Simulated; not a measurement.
## Charge state −1 of V_Rb in RbAsF6 (R-3)

Aim: the structure, spin and electronic states of V_Rb in RbAsF6 (R-3) with charge −1. The model is a cell of 64 host atoms with 1 Rb taken out.

Program: an electronic-structure code. Level of theory: plane-wave PAW DFT, PBEsol; relaxation and single points of a defect supercell at fixed charge in a uniform background. Results are calculated unless marked as measured.

## Step 1: Starting point

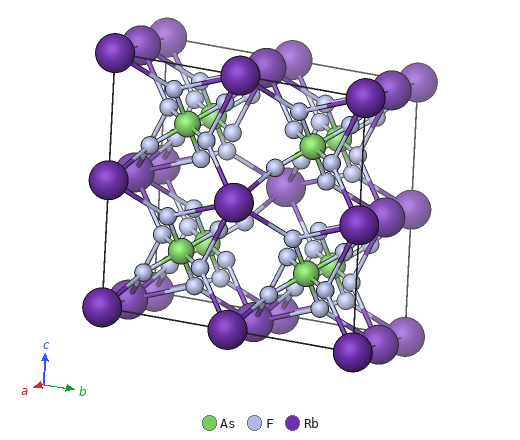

Start, viewed slightly off an axis; arsenic green, fluorine light blue, rubidium purple. Some periodic images of atoms are drawn too.

The cell holds 63 atoms: 8 As, 48 F and 7 Rb. Its edges and angles: a = 10.113 Å, b = 10.113 Å, c = 10.113 Å, α = 97.5°, β = 97.5°, γ = 97.5°. It derives from RbAsF6 (space group R-3). Nearest the centre at fractional (0.250, 0.250, 0.250): F2 at 3.00 Å, F4 at 3.00 Å, F7 at 3.00 Å, F6 at 3.00 Å, F5 at 3.00 Å, F3 at 3.00 Å, F15 at 3.09 Å, F21 at 3.09 Å. The cell carries charge −1.

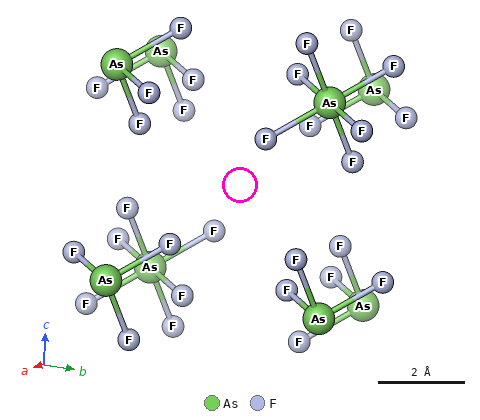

The atoms within 5 Å of the centre. A ring marks the centre wherever it is empty.

Known beforehand: the electronic dielectric constant, (1.99, 1.99, 2.03), and the static one, (5.99, 5.99, 5.34), computed on the host (DFPT, PBEsol).

The cell's shortest repeat is 10.1 Å.

## Step 2: Relaxing the atoms, PBEsol

The atoms start from small random displacements, which break the site symmetry. Forces are taken at the zone centre alone. The cell holds 1 electron more than the neutral one, with a uniform background that keeps it neutral on the whole.

File qm1.relax/input.yaml:

```yaml
crystal:
  lattice:
    - [7.60177467, 4.38888662, 5.02166196]
    - [-7.60177467, 4.38888662, 5.02166196]
    - [0.0, -8.77777334, 5.02166187]
  atoms:
    - { symbol: As, position: [0.0, 0.0, 0.0] }
    - { symbol: F, position: [0.03859631, 0.36337335, 0.39413287] }
    - { symbol: F, position: [0.39413287, 0.03859631, 0.36337335] }
    - { symbol: F, position: [0.13662665, 0.10586713, 0.46140369] }
    - { symbol: F, position: [0.10586713, 0.46140369, 0.13662665] }
    - { symbol: F, position: [0.46140369, 0.13662665, 0.10586713] }
    - { symbol: F, position: [0.36337335, 0.39413287, 0.03859631] }
    - { symbol: Rb, position: [0.25, 0.25, 0.75] }
    - { symbol: As, position: [0.0, 0.0, 0.5] }
    - { symbol: F, position: [0.03859631, 0.36337335, 0.89413287] }
    - { symbol: F, position: [0.39413287, 0.03859631, 0.86337335] }
    - { symbol: F, position: [0.13662665, 0.10586713, 0.96140369] }
    - { symbol: F, position: [0.10586713, 0.46140369, 0.63662665] }
    - { symbol: F, position: [0.46140369, 0.13662665, 0.60586713] }
    - { symbol: F, position: [0.36337335, 0.39413287, 0.53859631] }
    - { symbol: Rb, position: [0.25, 0.75, 0.25] }
    - { symbol: As, position: [0.0, 0.5, 0.0] }
    - { symbol: F, position: [0.03859631, 0.86337335, 0.39413287] }
    - { symbol: F, position: [0.39413287, 0.53859631, 0.36337335] }
    - { symbol: F, position: [0.13662665, 0.60586713, 0.46140369] }
    - { symbol: F, position: [0.10586713, 0.96140369, 0.13662665] }
    - { symbol: F, position: [0.46140369, 0.63662665, 0.10586713] }
    - { symbol: F, position: [0.36337335, 0.89413287, 0.03859631] }
    - { symbol: Rb, position: [0.25, 0.75, 0.75] }
    - { symbol: As, position: [0.0, 0.5, 0.5] }
    - { symbol: F, position: [0.03859631, 0.86337335, 0.89413287] }
    - { symbol: F, position: [0.39413287, 0.53859631, 0.86337335] }
    - { symbol: F, position: [0.13662665, 0.60586713, 0.96140369] }
    - { symbol: F, position: [0.10586713, 0.96140369, 0.63662665] }
    - { symbol: F, position: [0.46140369, 0.63662665, 0.60586713] }
    - { symbol: F, position: [0.36337335, 0.89413287, 0.53859631] }
    - { symbol: Rb, position: [0.75, 0.25, 0.25] }
    - { symbol: As, position: [0.5, 0.0, 0.0] }
    - { symbol: F, position: [0.53859631, 0.36337335, 0.39413287] }
    - { symbol: F, position: [0.89413287, 0.03859631, 0.36337335] }
    - { symbol: F, position: [0.63662665, 0.10586713, 0.46140369] }
    - { symbol: F, position: [0.60586713, 0.46140369, 0.13662665] }
    - { symbol: F, position: [0.96140369, 0.13662665, 0.10586713] }
    - { symbol: F, position: [0.86337335, 0.39413287, 0.03859631] }
    - { symbol: Rb, position: [0.75, 0.25, 0.75] }
    - { symbol: As, position: [0.5, 0.0, 0.5] }
    - { symbol: F, position: [0.53859631, 0.36337335, 0.89413287] }
    - { symbol: F, position: [0.89413287, 0.03859631, 0.86337335] }
    - { symbol: F, position: [0.63662665, 0.10586713, 0.96140369] }
    - { symbol: F, position: [0.60586713, 0.46140369, 0.63662665] }
    - { symbol: F, position: [0.96140369, 0.13662665, 0.60586713] }
    - { symbol: F, position: [0.86337335, 0.39413287, 0.53859631] }
    - { symbol: Rb, position: [0.75, 0.75, 0.25] }
    - { symbol: As, position: [0.5, 0.5, 0.0] }
    - { symbol: F, position: [0.53859631, 0.86337335, 0.39413287] }
    - { symbol: F, position: [0.89413287, 0.53859631, 0.36337335] }
    - { symbol: F, position: [0.63662665, 0.60586713, 0.46140369] }
    - { symbol: F, position: [0.60586713, 0.96140369, 0.13662665] }
    - { symbol: F, position: [0.96140369, 0.63662665, 0.10586713] }
    - { symbol: F, position: [0.86337335, 0.89413287, 0.03859631] }
    - { symbol: Rb, position: [0.75, 0.75, 0.75] }
    - { symbol: As, position: [0.5, 0.5, 0.5] }
    - { symbol: F, position: [0.53859631, 0.86337335, 0.89413287] }
    - { symbol: F, position: [0.89413287, 0.53859631, 0.86337335] }
    - { symbol: F, position: [0.63662665, 0.60586713, 0.96140369] }
    - { symbol: F, position: [0.60586713, 0.96140369, 0.63662665] }
    - { symbol: F, position: [0.96140369, 0.63662665, 0.60586713] }
    - { symbol: F, position: [0.86337335, 0.89413287, 0.53859631] }
  host:
    repeats: [2, 2, 2]
    atoms:
      - { symbol: Rb, position: [0.5, 0.5, 0.5] }
      - { symbol: As, position: [0.0, 0.0, 0.0] }
      # ... 6 more atoms of the perfect host
total_charge: -1
basis:
  ecutwfc: 420
  xc_grid: 2
hamiltonian:
  xc: pbesol
kpoints:
  mp_grid: { grid: [1, 1, 1] }
scf:
  occupations: { method: fixed }
  max_iter: 100
output:
  forces: true
  charged_corrections:
    epsilon: [1.99, 1.99, 2.03]
    static_epsilon: [5.99, 5.99, 5.34]
    defect_position: [0.25, 0.25, 0.25]
relax:
  f_tol: 0.03
  max_steps: 80
  random_displacement: { seed: 5778 }
checkpoint:
  write: "../qm1.relax.run"
  compress: false
  write_wavefunctions: true
  write_every: 100000
```

Launch:

```console
dft run input.yaml --threads 4 --pin off --max-ram 6594MiB --backend cpu --events-out ev --progress --plain --runs-dir out
```

Numbers of over 12 decimals in the logs are rounded to 6 here.

Log:

```text
[... repeated set-up lines and file paths are left out, and long positions are rounded to six places ...]
Engine: dft, aarch64-unknown-linux-gnu
Pseudopotentials: kind: paw
Pseudopotential: As, paw, valence charge 15, recommended cutoff 420 eV (normal), As.paw
Pseudopotential: F, paw, valence charge 7, recommended cutoff 420 eV (normal), F.paw
Pseudopotential: Rb, paw, valence charge 9, recommended cutoff 420 eV (normal), Rb.paw
Functional definition: PBEsol
  exchange = pbesol_x
  correlation = pbesol_c
Crystal: 63 atoms, lattice volume = 1005.236 Å³
Basis set: ecut = 420 eV, 19697 PW (Γ), exchange–correlation on 144×144×144 points (8 copies of the dense FFT grid, shifted against one another)
Bands: 323, of which v1, the nominal top of the filled ones, is band 260 counted from 1 (259 counted from 0)
Symmetry: 1 space group operations
k-points: 1
Non-local potential: As, projectors of the file, l = 0: 2, l = 1: 2, l = 2: 3, l = 3: 1
Non-local potential: F, projectors of the file, l = 0: 2, l = 1: 2, l = 2: 1
Non-local potential: Rb, projectors of the file, l = 0: 3, l = 1: 2, l = 2: 2
PAW form: soft (Blöchl's): semilocal exchange-correlation on the pseudo side does not see the compensation charge
PAW frozen core: As, regenerated for the run's functional, and the local potential with it (the file was generated under x = pbe(κ = 0.804, μ = 0.219515), c = pbe(β = 0.066725))
PAW frozen core: F, regenerated for the run's functional, and the local potential with it (the file was generated under x = pbe(κ = 0.804, μ = 0.219515), c = pbe(β = 0.066725))
PAW frozen core: Rb, regenerated for the run's functional, and the local potential with it (the file was generated under x = pbe(κ = 0.804, μ = 0.219515), c = pbe(β = 0.066725))
PAW one-centre angular grid: As, 590 points (default); XC on 64 Gauss nodes
PAW one-centre angular grid: F, 110 points (default); XC on 64 Gauss nodes
PAW one-centre angular grid: Rb, 110 points (default); XC on 64 Gauss nodes
Initial density: superposition of atomic densities (neutral atoms scaled as one to the charged cell's electrons: chi_scale 0, normalization atom), corrected by the library's trained network
Initial wavefunctions: pseudopotential atomic-orbital guess
Functional: x = pbesol(κ = 0.804, μ = 0.123457), c = pbesol(β = 0.046)
SCF iter   1: F=—  HF=-99458.710075 eV  |F-HF|=—  |Δ(HF+E_count)|=         —  Δρ=1.50e-2  dr2=1.28e0  ethr=1.77e-3  ⟨swp⟩=4.0  Hψ=1139  notcnv=0  defer=61
preconditioner: auto → Resta (q_TF=auto, 2.444 Å⁻¹)  ε∞=2.9  [insulator: Δε(μ)=4.673 eV  Ē_g=17.939 eV  n_scr=242 (ndim 8)  ℏωp=24.6 eV  f_vac=0.243  ε∞_Penn≈2.9]
SCF iter   2: F=—  HF=-99458.303484 eV  |F-HF|=—  |Δ(HF+E_count)|=   4.07e-1  Δρ=2.15e-3  dr2=4.58e-2  ethr=2.46e-4  ⟨swp⟩=2.0  Hψ=531  notcnv=0  defer=60
SCF iter   3: F=—  HF=-99458.296628 eV  |F-HF|=—  |Δ(HF+E_count)|=   6.86e-3  Δρ=1.05e-3  dr2=1.10e-2  ethr=8.80e-6  ⟨swp⟩=2.0  Hψ=528  notcnv=0  defer=61
SCF iter   4: F=—  HF=-99458.298622 eV  |F-HF|=—  |Δ(HF+E_count)|=   1.99e-3  Δρ=5.44e-4  dr2=3.04e-3  ethr=2.11e-6  ⟨swp⟩=2.0  Hψ=530  notcnv=0  defer=61
SCF iter   5: F=—  HF=-99458.298274 eV  |F-HF|=—  |Δ(HF+E_count)|=   3.48e-4  Δρ=1.22e-4  dr2=1.68e-4  ethr=5.85e-7  ⟨swp⟩=2.0  Hψ=530  notcnv=0  defer=61
SCF iter   6: F=—  HF=-99458.298401 eV  |F-HF|=—  |Δ(HF+E_count)|=   1.27e-4  Δρ=7.31e-5  dr2=3.97e-5  ethr=3.22e-8  ⟨swp⟩=2.0  Hψ=528  notcnv=0  defer=61
SCF iter   7: F=-99458.298393 eV  HF=-99458.298398 eV  |F-HF|=4.01e-6  |Δ(HF+E_count)|=   3.44e-6  Δρ=1.51e-5  dr2=2.41e-6  ethr=4.33e-9  ⟨swp⟩=4.0  Hψ=981  notcnv=0
SCF 1 converged in 7 iterations: F = -99458.298393 eV  dr2 = 2.41e-6
  greatest PAW one-centre occupation: 1.000 electrons in one spin orbital (limit 2), on the As atom at site 16 (counted from 0), in its partial waves of l = 2
relax step   1: F+E_penalty+E_count = -99458.29839349 eV  Δ(F+E_penalty+E_count) = +0.000e0 eV  max|allowed force component| = 5.482e0 eV/Å  Δτ_max = 0.0000 Å  (7 SCF iters, dr2 threshold 2.25e-5 eV, accepted)
[... the SCF cycles and remarks between the steps are left out from here to the last step ...]
relax step   2: F+E_penalty+E_count = -99459.87533026 eV  Δ(F+E_penalty+E_count) = -1.577e0 eV  max|allowed force component| = 3.169e0 eV/Å  Δτ_max = 0.1946 Å  (7 SCF iters, dr2 threshold 1.00e-4 eV, accepted)
relax step   3: F+E_penalty+E_count = -99460.48188094 eV  Δ(F+E_penalty+E_count) = -6.066e-1 eV  max|allowed force component| = 6.897e-1 eV/Å  Δτ_max = 0.1212 Å  (6 SCF iters, dr2 threshold 1.00e-4 eV, accepted)
relax step   4: F+E_penalty+E_count = -99460.54937884 eV  Δ(F+E_penalty+E_count) = -6.750e-2 eV  max|allowed force component| = 4.627e-2 eV/Å  Δτ_max = 0.0931 Å  (7 SCF iters, dr2 threshold 2.97e-5 eV, accepted)
SCF iter   1: F=—  HF=-99460.551549 eV  |F-HF|=—  |Δ(HF+E_count)|=         —  Δρ=2.69e-3  dr2=1.48e-2  ethr=5.04e-5  ⟨swp⟩=4.0  Hψ=635  notcnv=0  defer=59
SCF iter   2: F=—  HF=-99460.548989 eV  |F-HF|=—  |Δ(HF+E_count)|=   2.56e-3  Δρ=1.28e-3  dr2=3.09e-3  ethr=2.84e-6  ⟨swp⟩=2.0  Hψ=577  notcnv=0  defer=61
SCF iter   3: F=—  HF=-99460.548885 eV  |F-HF|=—  |Δ(HF+E_count)|=   1.03e-4  Δρ=2.19e-4  dr2=2.30e-4  ethr=5.94e-7  ⟨swp⟩=2.0  Hψ=530  notcnv=0  defer=61
SCF iter   4: F=—  HF=-99460.548889 eV  |F-HF|=—  |Δ(HF+E_count)|=   3.25e-6  Δρ=6.92e-5  dr2=2.28e-5  ethr=4.43e-8  ⟨swp⟩=2.0  Hψ=482  notcnv=0  defer=55
SCF iter   5: F=—  HF=-99460.550558 eV  |F-HF|=—  |Δ(HF+E_count)|=   1.67e-3  Δρ=1.62e-5  dr2=1.89e-6  ethr=4.38e-9  ⟨swp⟩=2.0  Hψ=482  notcnv=0  defer=55
SCF iter   6: F=—  HF=-99460.550559 eV  |F-HF|=—  |Δ(HF+E_count)|=   6.94e-7  Δρ=1.04e-5  dr2=6.99e-7  ethr=3.64e-10  ⟨swp⟩=2.0  Hψ=488  notcnv=0  defer=55
SCF iter   7: F=-99460.550559 eV  HF=-99460.550559 eV  |F-HF|=3.01e-8  |Δ(HF+E_count)|=   9.14e-8  Δρ=1.63e-6  dr2=2.93e-8  ethr=1.92e-11  ⟨swp⟩=2.0  Hψ=1059  notcnv=0
SCF 5 converged in 7 iterations: F = -99460.550559 eV  dr2 = 2.93e-8
relax step   5: F+E_penalty+E_count = -99460.55055873 eV  Δ(F+E_penalty+E_count) = -1.180e-3 eV  max|allowed force component| = 5.929e-3 eV/Å  Δτ_max = 0.0182 Å  (7 SCF iters, accepted)
NSCF: frozen V_eff on 1 k-points
the band table was solved once a step of the walk had ended and its energy, with any forces and stress, was formed, with the checks that follow a solve (1359 applications of the Hamiltonian). They found nothing against the state; [...]
SCF converged after 7 iterations
Free energy (F): -99460.550559 eV
Harris-Foulkes:  -99460.550559 eV  (|F-HF|=3.01e-8)
Internal energy: -99460.550559 eV  (E = F + TS)
E sigma→0 (E₀):  -99460.550559 eV
Fermi energy:    -0.000447 eV
--- Per-component energies (eV) ---
  E_band       = -6000.300608
  E_kinetic    = 12075.365956
  E_local      = -63550.976642  (includes V_loc(G=0)·N_el)
  E_nonlocal   = -511.650350
  E_hartree    = 27061.502556
  E_xc         = -5286.304780
  E_vxc        = -6429.725741  (∫ρ·V_xc dr)
  E_paw        = -41703.296640  (= ΣΔE_a)
  E_vpaw       = -1706.416877  (= ΣTr[D̂ρ^β])
  E_aug_tail   = 0.097108  (compensation charges beyond the density's cutoff)
  E_ewald      = -27555.922137
  E_core_change = 10.634371  (= ΣΔE_core)
  E_smearing   = -0.000000  (= −TS)
  E_closure    = -0.000000  (closes the sum)
  E_deformation_potential = -10.353166  (in the stress; not in F)
  Σ components = -99460.550559   (vs F -99460.550559, Δ=0.00e0)
--- Forces (eV/Å), atoms counted from 1 ---
  atom   1  As    -0.00096800     0.00022664     0.00592873
  atom   2  F      0.00007062     0.00072046     0.00121903
  atom   3  F     -0.00035389    -0.00038495     0.00075695
  atom   4  F      0.00007059    -0.00006670    -0.00117781
  atom   5  F     -0.00065505    -0.00052403    -0.00048777
  atom   6  F      0.00149941     0.00004735    -0.00090681
  atom   7  F     -0.00044282     0.00047720    -0.00059802
  [... 4 atoms left out ...]
  atom  12  F     -0.00063594    -0.00008227    -0.00012067
  [... 6 atoms left out ...]
  atom  19  F      0.00199346    -0.00023627     0.00013073
  [... 1 atom left out ...]
  atom  21  F     -0.00064159     0.00076945    -0.00024363
  [... 16 atoms left out ...]
  atom  38  F      0.00042677     0.00046769    -0.00033225
  [... 25 atoms left out ...]
  max |Σ_I F_I| component: 9.08e-5 eV/Å
--- Charged-cell corrections in eV (Makov–Payne, q = -1.000 e, ε = [5.990, 5.990, 5.340]) ---
  F (periodic)     = -99460.550559  (uncorrected; the corrections below are reported, never added to it)
  E_corr1          = +0.354368  (monopole, q²α_M/2ε̄L, of the cell on which ε is isotropic)
  F Makov-Payne    = -99460.196191  (F + E_corr1; no measured alignment; for a localised charge, not one spread in a band: unchecked)
  no potential alignment in this run, which stands beside a crystal: run the host's input off dft write-host-input, and read the two finished runs by dft place-levels (neither reads a slab, a wire or a sheet, whose cell leaves a vacuum)
--- Band table (eV) ---
  k-point 0: bands = ["-35.1363", "-35.1344", "-35.1343", "-35.1341", [... 315 left out ...] "12.7564", "12.7572", "12.7774", "12.7787"]
--- Relaxed structure (5 steps of the walk, 5 accepted, 0 SCFs on fresh bases) ---
  F+E_penalty+E_count = -99460.55055873 eV   max|allowed force component| = 5.929e-3 eV/Å
  atoms:
    - { symbol: As, position: [-0.003973, -0.004459, -0.004409] }
    - { symbol: F, position: [0.033747, 0.364689, 0.395822] }
    - { symbol: F, position: [0.396831, 0.034249, 0.364361] }
    - { symbol: F, position: [0.136696, 0.105168, 0.466884] }
    - { symbol: F, position: [0.105678, 0.466588, 0.135785] }
    - { symbol: F, position: [0.466703, 0.136153, 0.104373] }
    - { symbol: F, position: [0.365966, 0.396867, 0.034215] }
    [... 4 atoms left out ...]
    - { symbol: F, position: [0.129814, 0.099384, 0.952642] }
    [... 6 atoms left out ...]
    - { symbol: F, position: [0.400644, 0.548882, 0.370919] }
    [... 1 atom left out ...]
    - { symbol: F, position: [0.099866, 0.952268, 0.129214] }
    [... 16 atoms left out ...]
    - { symbol: F, position: [0.953108, 0.129195, 0.099646] }
    [... 25 atoms left out ...]
```

Run time: 35 s. Hardware: 4 threads of Arm Neoverse V2, shared host; peak memory 1.3 GiB.

The steps of the relaxation:

| step | energy less that of the first step (eV) | largest force component (eV/Å) |
| --- | --- | --- |
| 1 | 0.0000 | 5.4825 |
| 2 | -1.5769 | 3.1688 |
| 3 | -2.1835 | 0.6897 |
| 4 | -2.2510 | 0.0463 |
| 5 | -2.2522 | 0.0059 |

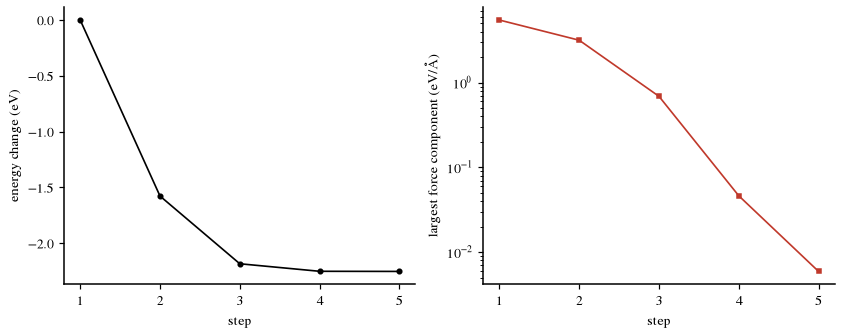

Energy and largest force along the relaxation.

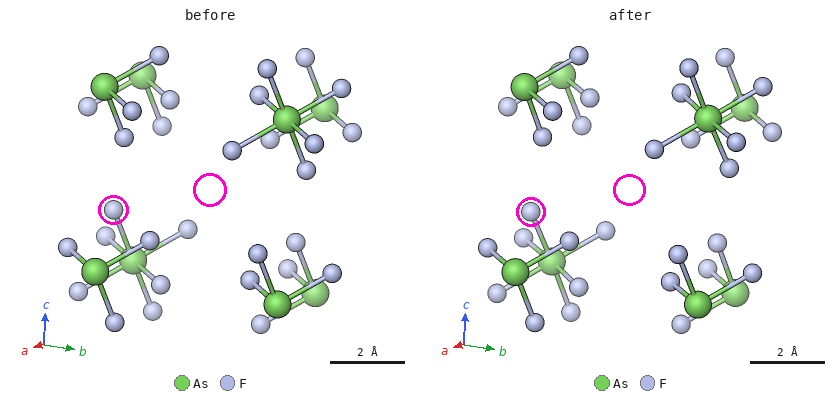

Before and after: the atoms that start within 5 Å of the centre. F21, which moves most, is ringed if it is among them. A ring with no atom in it marks the empty centre.

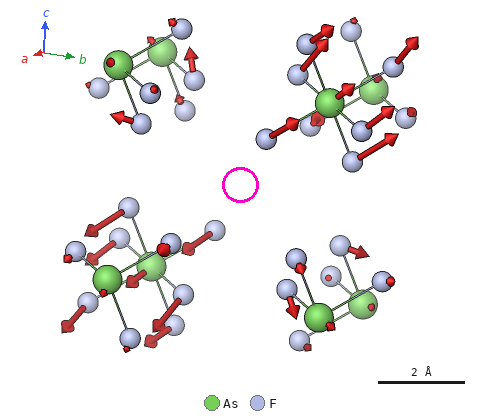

Displacements in the relaxation from the typed sites near the centre, exaggerated, the mean shift taken out; the longest in the cell stands for 0.12 Å. A ring marks the centre wherever it is empty.

The atoms that moved most (Å, from the sites as typed, ahead of the random displacement, the mean shift of all atoms taken out):

| atom | dx | dy | dz | length |
| --- | --- | --- | --- | --- |
| F21 | 0.022 | -0.006 | -0.121 | 0.123 |
| F38 | -0.009 | -0.019 | -0.118 | 0.120 |
| F12 | -0.005 | 0.014 | -0.118 | 0.119 |
| F19 | -0.031 | 0.003 | 0.115 | 0.119 |
| F15 | -0.002 | -0.016 | 0.110 | 0.111 |
| F34 | 0.000 | 0.019 | 0.104 | 0.105 |
| F26 | -0.007 | 0.006 | -0.102 | 0.102 |
| F55 | 0.011 | 0.000 | -0.101 | 0.102 |

The largest force component ends at 0.0059 eV/Å, within the tolerance of 0.03 eV/Å. The energy fell by 2.25 eV, counted from the randomly displaced start.

Neighbours of the ideal centre at the end:

| atom | distance (Å) |
| --- | --- |
| F5 | 3.052 |
| F4 | 3.053 |
| F6 | 3.058 |
| F3 | 3.059 |
| F2 | 3.059 |
| F7 | 3.066 |
| F38 | 3.193 |
| F34 | 3.193 |
| F12 | 3.196 |
| F21 | 3.199 |
| F15 | 3.199 |
| F19 | 3.210 |

[end of part 1 of 2]

[Logs are printed without paths, hosts, clocks, repeated set-up lines and the standing remarks that a program may print on its own settings, such as how far it seeks lower states.]

[Hosts, paths, dates, database ids (printed as entryN), source tags and the programs' standing remarks are cut or masked in the printed files.]

[A defect's name tells the site on which it was built; relaxed atoms can leave that site.]

[For some hosts the program warned that the k-mesh of the response run may be too coarse for force constants and the static dielectric constant; such warnings are not shown here.]
